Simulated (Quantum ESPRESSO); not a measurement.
# How phonons limit the conductivity of HfC

HfC, cubic, space group Fm3̄m (No. 225); a = 4.652 Å. Computed with PBE in Quantum ESPRESSO: phonons by linear response on 3 × 3 × 3 wavevectors and couplings interpolated to a 20 × 20 × 20 mesh.

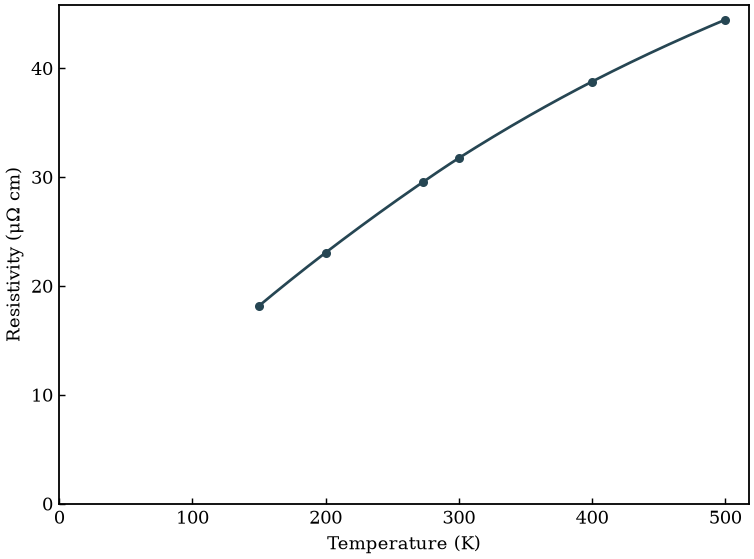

At 300 K scattering by phonons gives 31.7 μΩ cm. Impurities, defects and surfaces, which add to the resistivity of a real sample, are left out.

Spin–orbit coupling is left out; with Hf in the crystal it can change these values noticeably.

Wall times in the study that this comes from, which may hold more runs than are used here (PBE, HfC, 2 atoms, k-mesh 9×9×9, cutoff 1115.7 eV), all on 8 MPI ranks of Arm Neoverse V1, shared host:

| program | run | q-mesh | fine q-mesh | dense mesh | wall time |
| --- | --- | --- | --- | --- | --- |
| Quantum ESPRESSO's pw.x | SCF | – | – | – | 5.3 s |
| Quantum ESPRESSO's ph.x | phonons by linear response | 3×3×3 | – | – | 6.3 min |
| Quantum ESPRESSO's epw.x | resistivity from the Boltzmann equation | 3×3×3 | 10×10×10 | 20×20×20 | 71 s |

Each time is that of one step. Some steps read the files of earlier runs, which need not all be listed here.

[This study's Quantum ESPRESSO runs used version 7.5.]
